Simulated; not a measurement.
# B₂H₂ (singlet): one geometry, many settings at distance B1–H3 = 1.905 Å

Aim: run B₂H₂ (singlet) at one geometry under a spread of methods and options, and see what each costs and gives.

Computed with an electronic-structure code, Gaussian basis. Level: the settings change from run to run.

18 further runs of the same task are left out: 17 that didn't finish, 1 set aside as unsound or not needed.

### 1 The geometry

The geometry derives from a PBE0/def2-TZVP stationary point (not a proven minimum). One bond is set to the value named and the two fragments are kept rigid.

4 atoms, charge 0, spin multiplicity 1.

Atoms are counted from 1 here; the program's logs count them from 0.

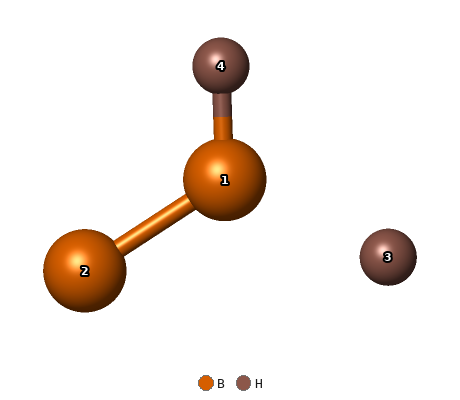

The structure; boron orange, hydrogen brown; atoms are numbered from 1 in the order of the file.

### 2 BCCD on RHF/def2-SVPD

Input file in.yaml:

```yaml
crystal:
  periodic: [false, false, false]
  atoms:
    - {symbol: B, position_ang: [0.000000, -0.025716, 0.737241]}
    - {symbol: B, position_ang: [0.000000, -0.025716, -1.025223]}
    - {symbol: H, position_ang: [0.000000, 1.601348, 1.728043]}
    - {symbol: H, position_ang: [0.000000, -1.049701, 1.360797]}
basis:
  gaussian: {orbitals: def2-SVPD}
magnetization: {spin_polarized: false}
correlation: {method: bccd, electrons: outside_noble_gas}
accuracy: high
```

Started as:

```bash
$ dft run in.yaml --threads 1 --pin off --events-out ev --progress --plain --max-ram 2393MiB
```

What it wrote, cut to the lines that bear on the results:

```text
Functional definition: HF
  name "HF"
  cite "Fock, Z. Phys. 61, 126 (1930) doi:10.1007/BF01340294"
  parent pbe
[...]
1153 factors; integrals over basis functions are off by at most 3.1e-9 eV
[...]
mean field -1366.62804403 eV, -50.2226542843 hartree, gradient 6.4e-8 eV, S^2 0.000000; 4 other end points of the search recorded, 0 dependent functions left out; unrestricted orbitals would lower it
determinant -1366.62804403 eV, -50.2226542843 hartree, with singles and doubles -1371.78454915 eV, -50.4121523524 hartree
determinant -1363.65333964 eV, -50.1133359145 hartree, with singles and doubles -1369.67664356 eV, -50.3346882508 hartree
2 core orbitals not correlated: weight in the atoms' cores, before any rotation towards them, 1.000 or more for the frozen orbitals, at most 0.000 for the correlated occupied ones
reference -1366.62804403 eV, -50.2226542843 hartree; 4, 4 occupied and 50, 50 virtual orbitals, 1153 factors
second order -3.80221064 eV of doubles, -0.00000000 eV of singles
cycle   1  -5.08958029 eV  change   -1.1e-1 eV  update   2.6e-2
[...]
cycle  31  -5.10477048 eV  change  -6.0e-10 eV  update  7.1e-10
Total energy: -1371.73281451 eV, -50.4102511395 hartree
```

Run time: 7 s. Hardware: 1 thread of Arm Neoverse N1, shared host.

From the report: correlation -5.1048 eV; largest double amplitude 0.10.

### 3 HF/6-31++G**

Edit in.yaml of step 2 so:

```diff
@@ -8,5 +8,7 @@
 basis:
-  gaussian: {orbitals: def2-SVPD}
+  gaussian: {orbitals: "6-31++G**"}
 magnetization: {spin_polarized: false}
-correlation: {method: bccd, electrons: outside_noble_gas}
+hamiltonian: {xc: hf}
 accuracy: high
+scf: {lower_state_search: off}
+output: {forces: true, orbitals: {seedname: orbitals}}
```

Same command.

What it wrote, cut to the lines that bear on the results:

```text
Functional definition: HF
  name "HF"
  cite "Fock, Z. Phys. 61, 126 (1930) doi:10.1007/BF01340294"
  parent pbe
[...]
993 factors; integrals over basis functions are off by at most 3.1e-9 eV
[...]
mean field -1367.81986621 eV, -50.2664529415 hartree, gradient 4.3e-8 eV, S^2 0.000000; 0 other end points of the search recorded, 0 dependent functions left out
[...]
reference -1367.81986621 eV, -50.2664529415 hartree; 6, 6 occupied and 44, 44 virtual orbitals, 993 factors
Total energy: -1367.81986621 eV, -50.2664529415 hartree
Atom 0 at     0.000000    -0.025716     0.737241 Å, force     0.000000     2.656717     2.112151 eV/Å
Atom 1 at     0.000000    -0.025716    -1.025223 Å, force    -0.000000     0.300485    -0.116558 eV/Å
Atom 2 at     0.000000     1.601348     1.728043 Å, force    -0.000000    -3.482715    -2.148600 eV/Å
Atom 3 at     0.000000    -1.049701     1.360797 Å, force    -0.000000     0.525513     0.153008 eV/Å
Dipole moment:     0.000000    -0.215221     0.289860 e Å
Checks for a lower state left out: stability, starts, cluster_reference, orbital_swaps, neighbouring_geometries, increment
```

Wall time 1.3 s (1 thread of Arm Neoverse N1, shared host).

### 4 CCSD(T)/def2-SVP

Input file in.yaml:

```yaml
crystal:
  periodic: [false, false, false]
  atoms:
    - {symbol: B, position_ang: [0.000000, -0.025716, 0.737241]}
    - {symbol: B, position_ang: [0.000000, -0.025716, -1.025223]}
    - {symbol: H, position_ang: [0.000000, 1.601348, 1.728043]}
    - {symbol: H, position_ang: [0.000000, -1.049701, 1.360797]}
basis:
  gaussian: {orbitals: def2-SVP}
magnetization: {spin_polarized: true, initial_magnetization: 0}
hamiltonian: {xc: {name: r2SCAN}}
correlation: {method: ccsd_t, electrons: valence}
accuracy: high
scf: {omitted_lower_state_checks: [cluster_reference]}
```

Same command.

What it wrote, cut to the lines that bear on the results:

```text
Functional definition: r2SCAN
  name "r2SCAN"
  cite "Furness, Kaplan, Ning, Perdew & Sun, J. Phys. Chem. Lett. 11, 8208 (2020) doi:10.1021/acs.jpclett.0c02405"
  cite "Furness, Kaplan, Ning, Perdew & Sun, J. Phys. Chem. Lett. 11, 9248 (2020) doi:10.1021/acs.jpclett.0c03077"
  parent r2scan
[...]
829 factors; integrals over basis functions are off by at most 3.0e-9 eV
[...]
mean field -1375.48818483 eV, -50.5482584533 hartree, gradient 3.2e-8 eV, S^2 0.918124; 18 other end points of the search recorded, 0 dependent functions left out
2 core orbitals not correlated: weight in the atoms' cores, before any rotation towards them, 1.000 or more for the frozen orbitals, at most 0.000 for the correlated occupied ones
reference -1366.74677599 eV, -50.2270176032 hartree; 4, 4 occupied and 32, 32 virtual orbitals, 829 factors
second order -3.66568084 eV of doubles, -0.25560425 eV of singles
cycle   1  -4.41125592 eV  change   -4.9e-1 eV  update   8.4e-2
[...]
cycle  45  -4.84597100 eV  change  -3.0e-10 eV  update  6.2e-10
perturbative correction -0.17649489 eV, -0.0064860677 hartree
Total energy: -1371.76924188 eV, -50.4115898205 hartree
Checks for a lower state left out: cluster_reference
```

It took 59 s on 1 thread of Arm Neoverse N1, shared host.

From the report: ⟨S²⟩ of the determinant 0.918 (pure singlet: 0.00); correlation -5.0225 eV; T1 0.061; largest double amplitude 0.08. The determinant is far from a pure spin state, so its energy mixes those of several spin states (harmless only where they are near-degenerate, as at dissociation). The orbitals are Kohn-Sham ones, so correlation energy and T1 don't compare with those on Hartree-Fock orbitals.

### 5 All runs side by side

```csv
level,correlated,functions,energy (eV),time
BCCD on RHF/def2-SVPD,outside noble gas,56,-1371.7328,7 s
HF/6-31++G**,,50,-1367.8199,1.3 s
CCSD(T)/def2-SVP (on r2SCAN orbitals),valence,38,-1371.7692,59 s
```

### 6 Results

| quantity | value |
| --- | --- |
| runs | 3 |
| quickest | HF/6-31++G**, 1.3 s |
| slowest | CCSD(T)/def2-SVP (on r2SCAN orbitals), 59 s |

In words: Total energies in different bases, with other cores or another treatment of relativity can't be set against each other. CCSD(T)/def2-SVP (on r2SCAN orbitals) took 46 times as long as HF/6-31++G**; the jobs differ in more than the method.
